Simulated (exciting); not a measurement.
## A series of single points on Li

System: Li (Im-3m, 1 atom in the cell).
Method: Kohn-Sham DFT of a periodic cell, PBEsol, all-electron LAPW+lo, shipped species files, no spin polarisation (exciting sodium).

The 7 runs differ only in the geometry, by an even scaling of the cell at fixed fractional positions. The structure derives from an entry of the Crystallography Open Database.

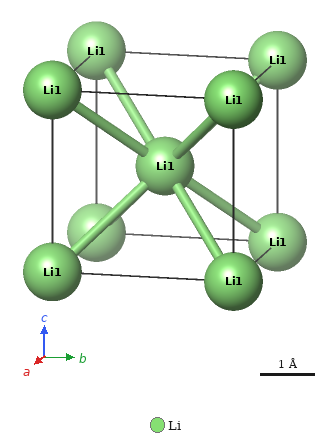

Figure 1. The structure of run 4 (ball-and-stick view of the cell 2 times as large as that of the calculation, set on its symmetry axes, seen slightly off an axis; atoms are numbered from 1 in the order of the input).

### Input of run 4
```
<input>
  <title>Li</title>
  <structure speciespath="./" tshift="false">
    <crystal scale="1">
      <basevect>-3.315807944575 3.315807944575 3.315807944575</basevect>
      <basevect>3.315807944575 -3.315807944575 3.315807944575</basevect>
      <basevect>3.315807944575 3.315807944575 -3.315807944575</basevect>
    </crystal>
    <species speciesfile="Li.xml" rmt="1.7">
      <atom coord="0.000000000000 0.000000000000 0.000000000000"/>
    </species>
  </structure>
  <groundstate do="fromscratch" ngridk="11 11 11" rgkmax="7" gmaxvr="14" lmaxapw="10" lmaxmat="10" lmaxvr="8" xctype="GGA_PBE_SOL" stype="Fermi Dirac" swidth="0.00183747" nempty="8" ValenceRelativity="zora" epsengy="1e-05" epspot="1e-05" maxscl="60" tforce="true" outputlevel="normal"/>
</input>
```

Command:
```bash
OMP_NUM_THREADS=1 exciting_smp
```

Lattice vectors (Å) and fractional positions of run 4:
```
  -1.754650    1.754650    1.754650
   1.754650   -1.754650    1.754650
   1.754650    1.754650   -1.754650
Li  0.000000  0.000000  0.000000
```

Run 2 has the same physical settings and fractional positions; its lattice vectors (Å) are:
```
  -1.730936    1.730936    1.730936
   1.730936   -1.730936    1.730936
   1.730936    1.730936   -1.730936
```

### Results, with one run withheld

```tsv
run	volume per atom (Å³)	free energy per atom, from the lowest run given (meV)
1	20.312	0.00
2	20.744	?
3	21.177	1.69
4	21.609	3.59
5	22.041	5.99
6	22.473	9.00
7	22.905	12.51
```

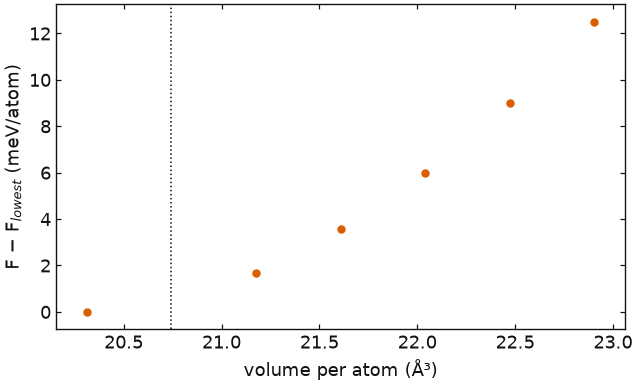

Figure 2. Free energy per atom of the runs given; the dotted line marks run 2.

Estimate the energy of run 2 from the others.

A cubic polynomial in V^(−2/3) (the Birch–Murnaghan form), fitted to the 6 runs given, misses them by at most 0.03 meV per atom. With x = V^(−2/3) − 0.12844 Å⁻², it reads F = 4.1565 − 1359.5 x + 1.1379e+05 x² − 4.8356e+05 x³ (meV per atom). At run 2 it gives 0.50 meV per atom, and the run itself gives 0.45. The fit has no minimum inside this range.

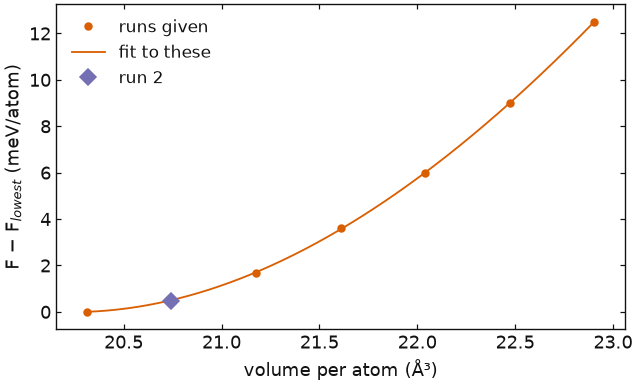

Figure 3. The fit and the withheld run.

### Some lines of the output (run 2)
```
[...]
 Total energy                               :        -7.46033497
 Fermi energy                               :         0.01608725
 DOS at Fermi energy (states/Ha/cell)       :        12.99531992
 Absolute change in total energy   (target) :  0.525957E-04  ( 0.100000E-04)
 Total energy                               :        -7.46033791
 Fermi energy                               :         0.01608723
 DOS at Fermi energy (states/Ha/cell)       :        12.99532116
 Absolute change in total energy   (target) :  0.294458E-05  ( 0.100000E-04)
 Total energy                               :        -7.46033773
 Fermi energy                               :         0.01608724
 DOS at Fermi energy (states/Ha/cell)       :        12.99530588
 Absolute change in total energy   (target) :  0.179216E-06  ( 0.100000E-04)
 Total energy                               :        -7.46033775
 DOS at Fermi energy (states/Ha/cell)       :        12.99530985
```

Wall time of the runs: PBEsol equation of state (6 runs), 9.5 to 11 s each; PBEsol single point, 10 s. They ran on one thread of AMD EPYC 7R13 (Zen 3). The times give a sense of scale, and aren't a controlled comparison. The hosts were shared, so the times are rough.
